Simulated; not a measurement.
**CsYbF3 (Pm-3m): phonon inputs changed**

Aim: a phonon run on CsYbF3 (Pm-3m) at the usual settings, then tests of other inputs against it.

Calculated with an electronic-structure code; DFT PBEsol+U, scalar-relativistic, plane waves, PAW.

### Step 1. Set-up

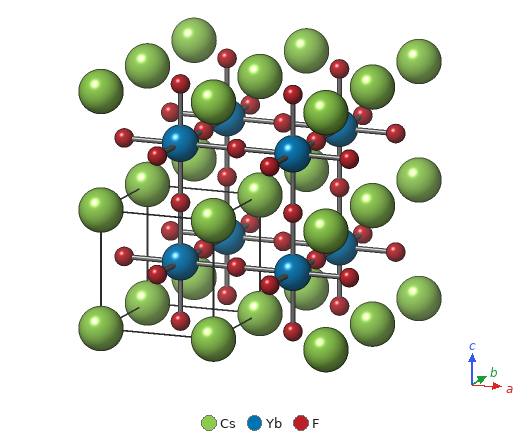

Start, viewed slightly off an axis; caesium green, ytterbium blue, fluorine red. 2×2×2 cells are drawn. Some periodic images of atoms are drawn too.

### Step 2. Linear response at the zone centre

The cell comes from relaxations at this level that are not shown. The zone centre comes first: it holds the modes that light can see, as far as symmetry allows. The response to a homogeneous field gives the Born charges and the dielectric tensor.

Input file input.yaml:

```yaml
crystal:
  lattice:
    - [4.5824617149, 0.0, 0.0]
    - [0.0, 4.5824617149, 0.0]
    - [0.0, 0.0, 4.5824617149]
  atoms:
    - { symbol: Cs, position: [0.0, 0.0, 0.0] }
    - { symbol: Yb, position: [0.5, 0.5, 0.5] }
    - { symbol: F, position: [0.0, 0.5, 0.5] }
    - { symbol: F, position: [0.5, 0.5, 0.0] }
    - { symbol: F, position: [0.5, 0.0, 0.5] }
kpoints:
  mp_grid: { grid: [8, 8, 8] }
hamiltonian:
  xc: pbesol
  hubbard: { sites: [{ species: Yb, l: f, u_eff: 6.0 }] }
scf:
  occupations: { method: fixed }
  convergence: { dr2_threshold: 1.0e-10 }
output:
  eigenvalues: true
phonons:
  method: dfpt
  dielectric: true
  rigid_motions: translations
```

Command:

```bash
$ dft run input.yaml --threads 4 --pin off --max-ram 14336MiB --backend cpu --events-out ev --progress --plain --runs-dir out
```

Numbers of over 12 decimals in the logs are rounded to 6 here.

Log:

```text
Cs: projections on atomic orbitals take those of the free atom [Kr 4d10] 5s2 5p6 6s1, of charge +0.00 (hamiltonian.pseudopotentials.projection_atoms); the dataset's partial waves leave at most 8.5e-6 of an orbital's norm unspanned inside its sphere
Yb: projections on atomic orbitals take those of the free atom [Kr 4d10] 4f14 5s2 5p6 5d0 6s2, of charge +0.00 (hamiltonian.pseudopotentials.projection_atoms); the dataset's partial waves leave at most 1.5e-4 of an orbital's norm unspanned inside its sphere
F: projections on atomic orbitals take those of the free atom [He] 2s2 2p5, of charge +0.00 (hamiltonian.pseudopotentials.projection_atoms); the dataset's partial waves leave at most 1.6e-8 of an orbital's norm unspanned inside its sphere
Engine: dft, aarch64-unknown-linux-gnu
Pseudopotentials: kind: paw
Pseudopotential: Cs, paw, valence charge 9, recommended cutoff 420 eV (normal), Cs.paw
Pseudopotential: Yb, paw, valence charge 24, recommended cutoff 420 eV (normal), Yb.paw
Pseudopotential: F, paw, valence charge 7, recommended cutoff 420 eV (normal), F.paw
Functional definition: PBEsol
  exchange = pbesol_x
  correlation = pbesol_c
Crystal: 5 atoms, lattice volume = 96.227 Å³
Basis set: ecut = 420 eV, 1863 PW (Γ), exchange–correlation on 64×64×64 points (8 copies of the dense FFT grid, shifted against one another)
Bands: 33, of which v1, the nominal top of the filled ones, is band 27 counted from 1 (26 counted from 0)
Symmetry: 48 space group operations
k-points: 170 of 512 (irreducible under 2 space group operations, time reversal used)
Non-local potential: Cs, projectors of the file, l = 0: 3, l = 1: 2, l = 2: 2, l = 3: 2
Non-local potential: Yb, projectors of the file, l = 0: 3, l = 1: 2, l = 2: 2, l = 3: 3
Non-local potential: F, projectors of the file, l = 0: 2, l = 1: 2, l = 2: 1
PAW form: soft (Blöchl's): semilocal exchange-correlation on the pseudo side does not see the compensation charge
PAW frozen core: Cs, regenerated for the run's functional, and the local potential with it (the file was generated under x = pbe(κ = 0.804, μ = 0.219515), c = pbe(β = 0.066725))
PAW frozen core: Yb, regenerated for the run's functional, and the local potential with it (the file was generated under x = pbe(κ = 0.804, μ = 0.219515), c = pbe(β = 0.066725))
PAW frozen core: F, regenerated for the run's functional, and the local potential with it (the file was generated under x = pbe(κ = 0.804, μ = 0.219515), c = pbe(β = 0.066725))
PAW one-centre angular grid: Cs, 194 points (default); XC on 64 Gauss nodes
PAW one-centre angular grid: Yb, 590 points (default); XC on 64 Gauss nodes
PAW one-centre angular grid: F, 110 points (default); XC on 64 Gauss nodes
Initial density: superposition of atomic densities (chi_scale 0.1, normalization cell, long waves kept (reshape's long-wave potential 0.00 eV rms))
Initial wavefunctions: pseudopotential atomic-orbital guess
Functional: x = pbesol(κ = 0.804, μ = 0.123457), c = pbesol(β = 0.046)
SCF iter   1: F=—  HF=-21673.978537 eV  |F-HF|=—  |Δ(HF+E_count)|=         —  Δρ=9.48e-2  dr2=7.63e0  ethr=3.10e-3  ⟨swp⟩=5.3  Hψ=21729  notcnv=0  defer=588
preconditioner: auto → Resta (q_TF=auto, 2.478 Å⁻¹)  ε∞=4.9  [insulator: Δε(μ)=3.380 eV  Ē_g=13.774 eV  n_scr=26 (ndim 8)  ℏωp=27.3 eV  f_vac=0.002  ε∞_Penn≈4.9]
SCF iter   2: F=—  HF=-21672.403253 eV  |F-HF|=—  |Δ(HF+E_count)|=    1.58e0  Δρ=3.16e-2  dr2=1.11e0  ethr=3.10e-3  ⟨swp⟩=3.9  Hψ=14515  notcnv=0  defer=487
SCF iter   3: F=—  HF=-21671.937755 eV  |F-HF|=—  |Δ(HF+E_count)|=   4.65e-1  Δρ=2.43e-2  dr2=7.71e-1  ethr=2.06e-3  ⟨swp⟩=3.1  Hψ=13403  notcnv=0  defer=609
SCF iter   4: F=—  HF=-21671.735425 eV  |F-HF|=—  |Δ(HF+E_count)|=   2.02e-1  Δρ=1.18e-2  dr2=2.19e-1  ethr=1.43e-3  ⟨swp⟩=2.5  Hψ=12087  notcnv=0  defer=606
SCF iter   5: F=—  HF=-21671.669493 eV  |F-HF|=—  |Δ(HF+E_count)|=   6.59e-2  Δρ=4.37e-3  dr2=2.68e-2  ethr=4.05e-4  ⟨swp⟩=3.0  Hψ=11481  notcnv=0  defer=640
SCF iter   6: F=—  HF=-21671.672155 eV  |F-HF|=—  |Δ(HF+E_count)|=   2.66e-3  Δρ=1.22e-3  dr2=1.23e-3  ethr=4.96e-5  ⟨swp⟩=3.1  Hψ=10646  notcnv=0  defer=660
SCF iter   7: F=—  HF=-21671.672338 eV  |F-HF|=—  |Δ(HF+E_count)|=   1.83e-4  Δρ=3.12e-4  dr2=8.63e-5  ethr=2.28e-6  ⟨swp⟩=2.1  Hψ=9416  notcnv=0  defer=659
SCF iter   8: F=—  HF=-21671.672401 eV  |F-HF|=—  |Δ(HF+E_count)|=   6.35e-5  Δρ=4.73e-5  dr2=2.16e-6  ethr=1.60e-7  ⟨swp⟩=2.0  Hψ=10151  notcnv=0  defer=649
SCF iter   9: F=—  HF=-21671.672401 eV  |F-HF|=—  |Δ(HF+E_count)|=   1.97e-7  Δρ=1.89e-5  dr2=4.69e-7  ethr=4.01e-9  ⟨swp⟩=3.0  Hψ=13183  notcnv=0  defer=401
SCF iter  10: F=—  HF=-21671.672402 eV  |F-HF|=—  |Δ(HF+E_count)|=   9.80e-8  Δρ=3.70e-6  dr2=3.00e-8  ethr=8.68e-10  ⟨swp⟩=2.0  Hψ=9286  notcnv=0  defer=403
[...]
SCF iter  12: F=—  HF=-21671.672402 eV  |F-HF|=—  |Δ(HF+E_count)|=   1.58e-9  Δρ=2.59e-7  dr2=5.61e-11  ethr=1.00e-12  ⟨swp⟩=14.4  Hψ=52104  notcnv=0
SCF iter  13: F=-21671.672402 eV  HF=-21671.672402 eV  |F-HF|=3.64e-12  |Δ(HF+E_count)|=  3.27e-11  Δρ=1.17e-7  dr2=8.03e-12  ethr=1.00e-12  ⟨swp⟩=7.2  Hψ=31161  notcnv=0
SCF 1 converged in 13 iterations: F = -21671.672402 eV  dr2 = 8.03e-12
  greatest PAW one-centre occupation: 0.996 electrons in one spin orbital (limit 2), on the Yb atom at site 1 (counted from 0), in its partial waves of l = 0
NSCF: frozen V_eff on 35 k-points
NSCF: frozen V_eff on 35 k-points
DFPT response loops at q = (0, 0, 0) (fractional): preconditioner auto → Resta (q_TF=auto, 2.478 Å⁻¹)  ε∞=5.9 (no band partly filled); β = 1.00, the filter's whole step (`scf.mixing.beta` (0.50) is not read by the response loops at its default; to damp them type it under 1.00, their step now; it binds the ground state too); Anderson in place of MSR1; while a model of the screening serves, it and β = 1 on shorter waves in the place of filter and β
DFPT response loops at Γ: preconditioner auto → Resta (q_TF=auto, 2.478 Å⁻¹)  ε∞=5.9 (no band partly filled); β = 1.00, the filter's whole step (`scf.mixing.beta` (0.50) is not read by the response loops at its default; to damp them type it under 1.00, their step now; it binds the ground state too); Broyden in place of MSR1
── the response to a field inside a basis, on 8×8×8 k-points: an SCF that follows is theirs, and a resumed run solves both again ──
Bands: 28, of which v1, the nominal top of the filled ones, is band 27 counted from 1 (26 counted from 0)
k-points: 20 of 512
Initial density: handed on by an earlier stage of this run
Initial wavefunctions: pseudopotential atomic-orbital guess (no wavefunctions were taken with the density)
Eigensolver: Dense (20 Hₖ)
SCF iter   1: F=—  HF=-21671.645541 eV  |F-HF|=—  |Δ(HF+E_count)|=         —  Δρ=4.43e-4  dr2=4.56e-5  ethr=1.00e-1
preconditioner: auto → Resta (q_TF=auto, 2.478 Å⁻¹)  ε∞=5.6  [insulator: Δε(μ)=1.939 eV  Ē_g=12.729 eV  n_scr=26 (ndim 8)  ℏωp=27.3 eV  f_vac=0.074  ε∞_Penn≈5.6]
SCF iter   2: F=—  HF=-21671.645533 eV  |F-HF|=—  |Δ(HF+E_count)|=   8.38e-6  Δρ=1.63e-4  dr2=1.64e-5  ethr=8.45e-8
SCF iter   3: F=—  HF=-21671.645532 eV  |F-HF|=—  |Δ(HF+E_count)|=   4.34e-7  Δρ=8.67e-5  dr2=2.68e-6  ethr=3.03e-8
SCF iter   4: F=—  HF=-21671.645532 eV  |F-HF|=—  |Δ(HF+E_count)|=   3.59e-7  Δρ=5.05e-5  dr2=1.37e-6  ethr=4.96e-9
SCF iter   5: F=—  HF=-21671.645531 eV  |F-HF|=—  |Δ(HF+E_count)|=   8.16e-7  Δρ=8.01e-6  dr2=4.26e-8  ethr=2.54e-9
SCF iter   6: F=—  HF=-21671.645531 eV  |F-HF|=—  |Δ(HF+E_count)|=   2.79e-8  Δρ=1.48e-6  dr2=3.72e-9  ethr=7.89e-11
SCF iter   7: F=—  HF=-21671.645531 eV  |F-HF|=—  |Δ(HF+E_count)|=  2.04e-10  Δρ=4.80e-7  dr2=5.31e-10  ethr=6.88e-12
SCF iter   8: F=-21671.645531 eV  HF=-21671.645531 eV  |F-HF|=1.82e-11  |Δ(HF+E_count)|=  2.44e-10  Δρ=1.85e-7  dr2=7.57e-11  ethr=1.00e-12
SCF 1 converged in 8 iterations: F = -21671.645531 eV  dr2 = 7.57e-11
DFPT response loops at Γ: preconditioner auto → Resta (q_TF=auto, 2.478 Å⁻¹)  ε∞=5.6 (no band partly filled); β = 1.00, the filter's whole step (`scf.mixing.beta` (0.50) is not read by the response loops at its default; to damp them type it under 1.00, their step now; it binds the ground state too); Broyden in place of MSR1
SCF converged after 13 iterations
Free energy (F): -21671.672402 eV
Harris-Foulkes:  -21671.672402 eV  (|F-HF|=3.64e-12)
Internal energy: -21671.672402 eV  (E = F + TS)
E sigma→0 (E₀):  -21671.672402 eV
Fermi energy:    8.555514 eV
--- Per-component energies (eV) ---
  E_band       = -108.993164
  E_kinetic    = 1115.017211
  E_local      = -9418.820403  (includes V_loc(G=0)·N_el)
  E_nonlocal   = 826.056167
  E_hartree    = 4083.152397
  E_xc         = -571.224002
  E_vxc        = -633.930977  (∫ρ·V_xc dr)
  E_hubbard    = 0.057178  (on-site DFT+U / exact-exchange correction)
  E_vhub       = -41.828355  (the Hubbard potential's part of the band-sum identity)
  E_paw        = -12811.903676  (= ΣΔE_a)
  E_vpaw       = -121.797633  (= ΣTr[D̂ρ^β])
  E_aug_tail   = 0.006093  (compensation charges beyond the density's cutoff)
  E_ewald      = -4895.414049
  E_core_change = 1.400682  (= ΣΔE_core)
  E_smearing   = -0.000000  (= −TS)
  E_closure    = 0.000000  (closes the sum)
  Σ components = -21671.672402   (vs F -21671.672402, Δ=0.00e0)
--- Band table (eV; the first three rows and the last of 170) ---
  k-point 0: bands = [... 23 lower, 8.4002, 8.5555, 8.5555, 8.5555, 10.2917, 11.7905, 11.7905, 12.6946, ... 2 higher]
  k-point 1: bands = [... 23 lower, 8.3995, 8.5289, 8.5481, 8.5481, 10.5430, 11.9081, 11.9949, 12.7765, ... 2 higher]
  k-point 2: bands = [... 23 lower, 8.3981, 8.4784, 8.5344, 8.5344, 11.1626, 12.2136, 12.5479, 13.0104, ... 2 higher]
  k-point 169: bands = [... 23 lower, 8.3010, 8.3553, 8.3553, 8.3553, 12.6060, 12.6060, 12.6060, 14.9385, ... 2 higher]
Occupation matrices written to <dir>
--- Phonons (Γ-DFPT): 4 representative perturbations + reference (Σ response iterations 28) ---
  k mesh reduced under 2 symmetry operations, with k and −k counted as one. Each operation leaves every solved perturbation unchanged. A smaller set is not considered because the run has a Hubbard term
  ASR residual: 8.474e-4 → 0.000e0 eV/Å²; symmetrization residual: 3.709e-8 eV/Å²
  ASR residual per site (eV/Å²): 2.19e-6 7.94e-4 8.47e-4 8.47e-4 8.47e-4
  Γ frequencies (cm⁻¹): 0.00 0.00 0.00 58.05 58.05 58.05 86.21 86.21 86.21 112.16 112.16 112.16 335.06 335.06 335.06
  ε∞ (high-frequency dielectric tensor):
        2.549088    -0.000000     0.000000
       -0.000000     2.549088     0.000000
        0.000000     0.000000     2.549088
  ε⁰ (static dielectric tensor: ions relaxed, cell fixed):
       14.239515    -0.000000     0.000000
       -0.000000    14.239515     0.000000
        0.000000     0.000000    14.239515
  ε⁰ − ε∞ (ionic part):
       11.690426    -0.000000     0.000000
       -0.000000    11.690426     0.000000
        0.000000     0.000000    11.690426
  softest optical mode at Γ: 58.05 cm⁻¹; the repairs (sum rule, projections) moved no ω² at Γ by more than (3.48 cm⁻¹)²
  Born effective charges Z* (e; rows j = field, columns β = displacement):
    site 0:
         1.36059   -0.00000    0.00000
        -0.00000    1.36059   -0.00000
        -0.00000    0.00000    1.36059
    site 1:
         2.46137   -0.00000    0.00000
         0.00000    2.46137   -0.00000
        -0.00000    0.00000    2.46137
    site 2:
        -1.81311    0.00000    0.00000
         0.00000   -1.00443    0.00000
        -0.00000    0.00000   -1.00443
    site 3:
        -1.00443    0.00000    0.00000
        -0.00000   -1.00443   -0.00000
        -0.00000    0.00000   -1.81311
    site 4:
        -1.00443   -0.00000    0.00000
        -0.00000   -1.81311    0.00000
         0.00000   -0.00000   -1.00443
  Z* charge neutrality: 2.002e-4 e pre-enforcement
  solved inside a basis spanned on kpoints, on 8×8×8 k-points, its susceptibility summed on 12×12×12: ε∞ is read to err by 5.2e-3, Z* by 2.5e-2 e (field_mesh: kpoints solves on kpoints); Z* is corrected for what the basis lacks
  optical modes at Γ without the LO–TO term, one row a degenerate level:
      ω (cm⁻¹)  modes    IR ((D/Å)²/amu)
         58.05      3             2.6143
         86.21      3             0.0000
        112.16      3             8.8892
        335.06      3            11.2105
  optical modes at Γ + LO–TO along q̂ = [1.0000, 0.0000, 0.0000]:
      ω (cm⁻¹)  modes    IR ((D/Å)²/amu)
         58.05      2             1.7428
         70.59      1             0.0343
         86.21      3             0.0000
        112.16      2             5.9261
        185.78      1             1.7233
        335.06      2             7.4737
        393.13      1             5.8138
  optical modes at Γ + LO–TO along q̂ = [0.0000, 1.0000, 0.0000]:
      ω (cm⁻¹)  modes    IR ((D/Å)²/amu)
         58.05      2             1.7428
         70.59      1             0.0343
         86.21      3             0.0000
        112.16      2             5.9261
        185.78      1             1.7233
        335.06      2             7.4737
        393.13      1             5.8138
  optical modes at Γ + LO–TO along q̂ = [0.0000, 0.0000, 1.0000]:
      ω (cm⁻¹)  modes    IR ((D/Å)²/amu)
         58.05      2             1.7428
         70.59      1             0.0343
         86.21      3             0.0000
        112.16      2             5.9261
        185.78      1             1.7233
        335.06      2             7.4737
        393.13      1             5.8138
```

Elapsed: 2 min, on 4 threads of Arm Neoverse V1, shared host; peak memory 2.9 GiB.

This step gave:

```yaml
gap_on_the_k_mesh: 1.736 eV
volume_per_atom: 19.25 Å³
sum_rule_residual_before_enforcement: 8.47e-4 eV/Å²
miss_of_the_charge_sum_rule: 2.00e-4 e
estimated_error_of_the_dielectric_tensor: 0.005235
estimated_error_of_the_born_charges: 0.02492 e
point_group: m-3m
highest_optical_mode_at_the_zone_centre_no_lo_to_term: 335.1 cm⁻¹
lowest_optical_zone_centre_mode: 58.05 cm⁻¹
mean_high_frequency_dielectric_constant: 2.549
largest_born_charge_third_of_the_trace: 2.461 e
mean_static_dielectric_constant: 14.24
top_of_the_zone_centre_spectrum_with_the_field: 393.1 cm⁻¹
```

Without the LO-TO term. Patterns of degenerate modes are one choice out of their space. The modes at Γ (shares of kinetic energy by element, %):

| mode | frequency (cm⁻¹) | symmetry | Cs % | Yb % | F % |
| --- | --- | --- | --- | --- | --- |
| 1 | 0.0 | acoustic | 37 | 48 | 16 |
| 2 | 0.0 | acoustic | 37 | 48 | 16 |
| 3 | 0.0 | acoustic | 37 | 48 | 16 |
| 4 | 58.0 | T1u | 62 | 22 | 16 |
| 5 | 58.0 | T1u | 62 | 22 | 16 |
| 6 | 58.0 | T1u | 62 | 22 | 16 |
| 7 | 86.2 | T2u | 0 | 0 | 100 |
| 8 | 86.2 | T2u | 0 | 0 | 100 |
| 9 | 86.2 | T2u | 0 | 0 | 100 |
| 10 | 112.2 | T1u | 1 | 25 | 74 |
| 11 | 112.2 | T1u | 1 | 25 | 74 |
| 12 | 112.2 | T1u | 1 | 25 | 74 |
| 13 | 335.1 | T1u | 0 | 6 | 94 |
| 14 | 335.1 | T1u | 0 | 6 | 94 |
| 15 | 335.1 | T1u | 0 | 6 | 94 |

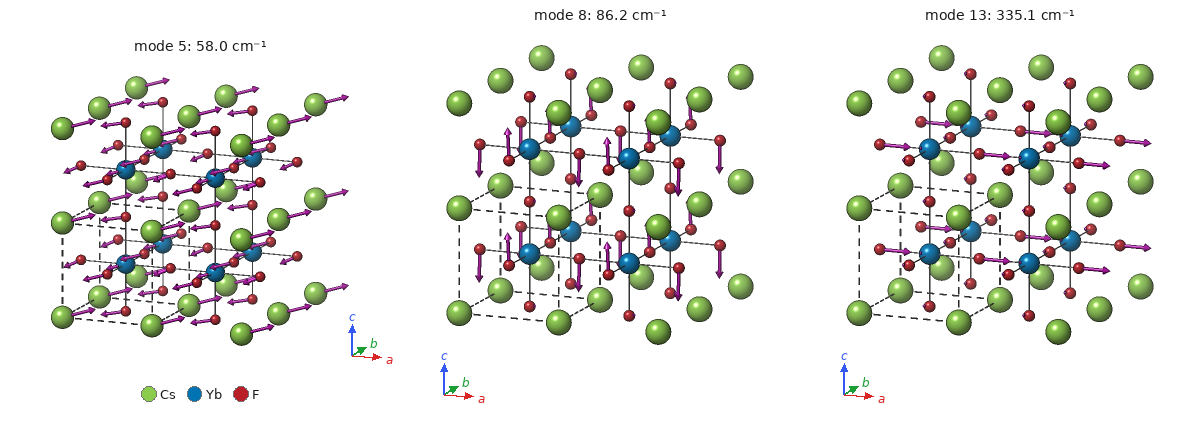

Displacement patterns of modes 5, 8 and 13 at Γ; arrows are exaggerated. 2×2×2 cells are drawn. Some periodic images of atoms are drawn too.

Before it was imposed, the acoustic sum rule was missed by 8.5e-4 eV/Å² and the charge sum rule by 2.0e-4 e. Small misses are needed for a sound result but don't prove that mesh and cutoff are converged. The lowest optical mode is real, 58.0 cm⁻¹.

(Continued in part 2 of 3.)

[Logs are printed without paths, hosts, clocks, repeated set-up lines and the standing remarks that a program may print on its own settings, such as how far it seeks lower states.]

[Hosts, paths, dates, database ids (printed as entryN), source tags and the programs' standing remarks are cut or masked in the printed files.]
